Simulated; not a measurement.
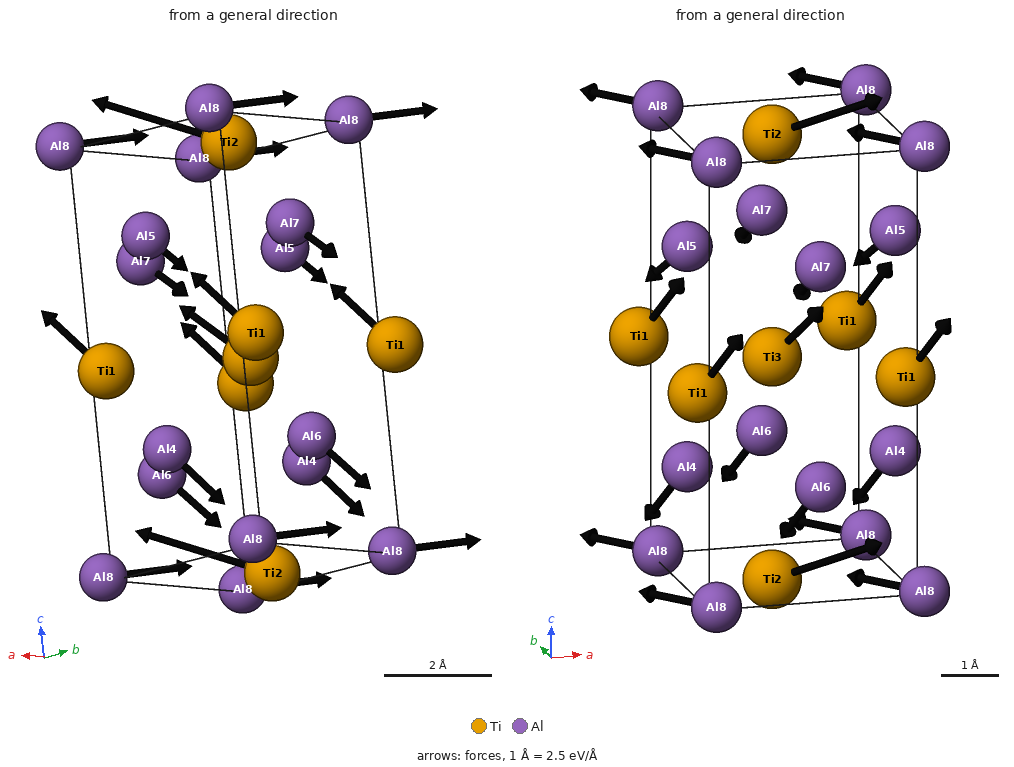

The crystal in a spheres-only representation, seen from two general directions. The simulation cell is outlined; an atom on or near a face, edge or corner is repeated at each equivalent position. The arrows are the computed forces on the atoms.

System: Ti3Al5. Theory: DFT LDA, scalar-relativistic, plane waves, PAW. Numerical settings: a plane-wave cutoff of 420 eV, k-points on a 10×10×4 grid, Gaussian smearing of 0.15 eV, no spin polarisation.

> Are the atoms in equilibrium?

No. The atoms still feel forces of up to about 5.6 eV/Å, far above a usual threshold of 0.01 to 0.03 eV/Å.

> Which atom is furthest from force balance?

Ti2, about 5.6 eV/Å.

> How large is the mean force on each element?

Mean magnitudes: about Ti 3.9 eV/Å, Al 2.5 eV/Å.

It goes back to a structure listed in the Materials Project. The cell was then strained or its atoms displaced on purpose. The program was used for an electronic-structure calculation on it.

Run time: the LDA single point behind this (8 atoms in its input) took 30 s (wall time) on 2 threads of Arm Neoverse V2, with a peak memory of 0.81 GiB. The host was shared, and the program was a development build.
